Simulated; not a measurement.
# Li2HfF6 (P-31m): refractive index against wavelength

The refractive index of Li2HfF6 (P-31m) along x below the direct gap (7.72 eV on the mesh) is read from one computed spectrum, n = √(Re ε). x, y and z are the Cartesian axes of the input cell.

It takes space group P-31m (No. 162, trigonal). The conventional cell has a = 4.975 Å, b = 4.975 Å, c = 4.645 Å, α = 90.00°, β = 90.00°, γ = 120.00°. Hf on site a has 6 F at 2.02 Å as nearest neighbours. F on site k is surrounded by 1 Hf at 2.02 Å and 2 Li at 2.02 Å. Li on site d is surrounded by 6 F at 2.02 Å.

Method: PBE, independent particles, k-mesh 6×6×5 with interpolation inside its cells, Gaussian parameter 0.1 eV.

Launch of the response step: `dft run input.yaml --threads 4 --pin off --max-ram 8192MiB --backend cpu --events-out ev --progress --plain --runs-dir out`. The run took 36 s, on 4 threads of AMD EPYC 7R13 Processor (Zen 3), on a shared host.

| wavelength (nm) | photon energy E (eV) | n |
| --- | --- | --- |
| 532 | 2.331 | 1.5900 |
| 450 | 2.755 | 1.5973 |
| 405 | 3.061 | 1.6036 |
| 365 | 3.397 | 1.6116 |
| 308 | 4.025 | 1.6302 |
| 266 | 4.661 | 1.6551 |
| 248 | 4.999 | ? |

In the single-oscillator model n² − 1 = E₀E_d/(E₀² − E²), so 1/(n² − 1) = E₀/E_d − E²/(E₀E_d) is linear in E².

Working, on the rows shown:

| x = E² (eV²) | y = 1/(n² − 1) |
| --- | --- |
| 5.43137 | 0.654407 |
| 7.59115 | 0.644593 |
| 9.37179 | 0.636321 |
| 11.5384 | 0.626074 |
| 16.2043 | 0.603299 |
| 21.7255 | 0.574925 |

Means: x̄ = 11.977, ȳ = 0.62327. Σ(x − x̄)(y − ȳ) = -0.8883, Σ(x − x̄)² = 182. Slope = -0.8883 / 182 = -0.004882; intercept = ȳ − slope · x̄ = 0.68174. Turned back into n, the line misses the rows shown by at most 0.00069.

Task: Predict the last column of the withheld row from the fit.

Result: At x = 24.994 the line gives y = 0.55973, that is 1.6693. The run gave 1.6718, so the extrapolation is off by 0.0025, 3 % of the range in the table.

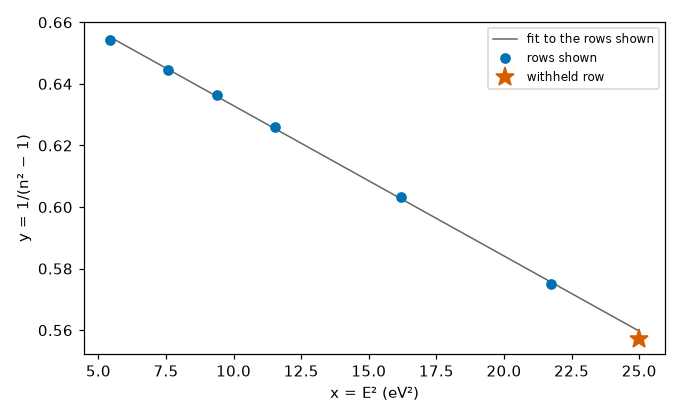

Refitted with all rows, the slope is -0.00497 and the intercept 0.68259. These give E₀ = √(intercept/−slope) = 11.72 eV and E_d = E₀/intercept = 17.2 eV; E₀ is 1.5 times the direct gap. The electronic limit at long wavelengths, without lattice vibrations, is n = √(1 + 1/intercept) = 1.570. Excitons are left out and so are local fields; PBE gaps are as a rule too small. Spin-orbit coupling is left out.
